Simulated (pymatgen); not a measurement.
# Li₈PbO₆: powder lines when the lattice is scaled

Li₈PbO₆, trigonal, space group R3̄ (No. 148); a = 5.543 Å and c = 15.630 Å. Kinematic patterns for Fe Kα radiation (1.9373 Å), computed for this cell and for copies with all axes scaled by −2.0 % and +1.0 %.

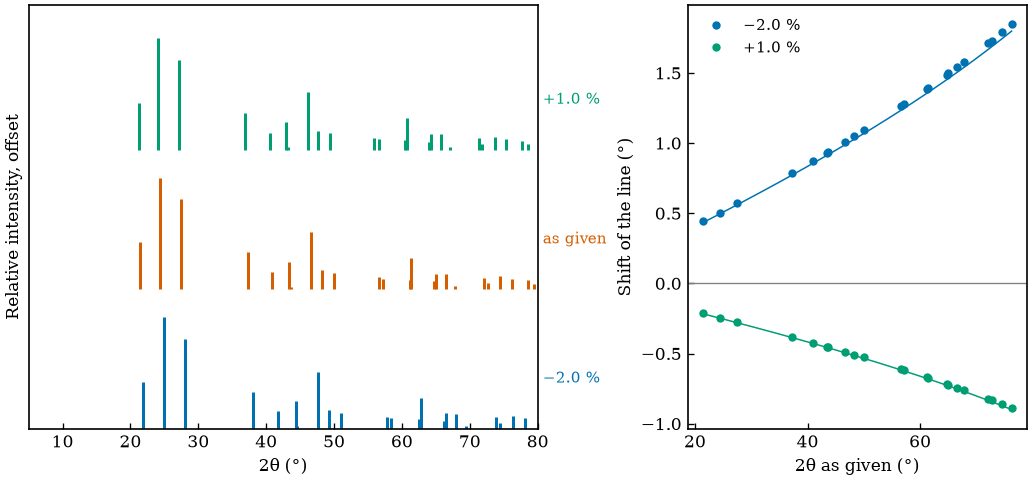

When every axis shrinks by 2.0 %, (003) at 21.43° moves by 0.44° and (32̄5) at 76.24° by 1.85°. Differentiating Bragg's law gives Δ(2θ) = −2 tan θ · Δd/d (the curves on the right), so the same strain shifts lines at high angles most. That's why lattice constants are best taken from them.

Measured cost of the runs behind these results (pymatgen, X-ray powder pattern, Li8PbO6): 3 runs, 1.3 s each, on 1 thread of Arm Neoverse V2, shared host.
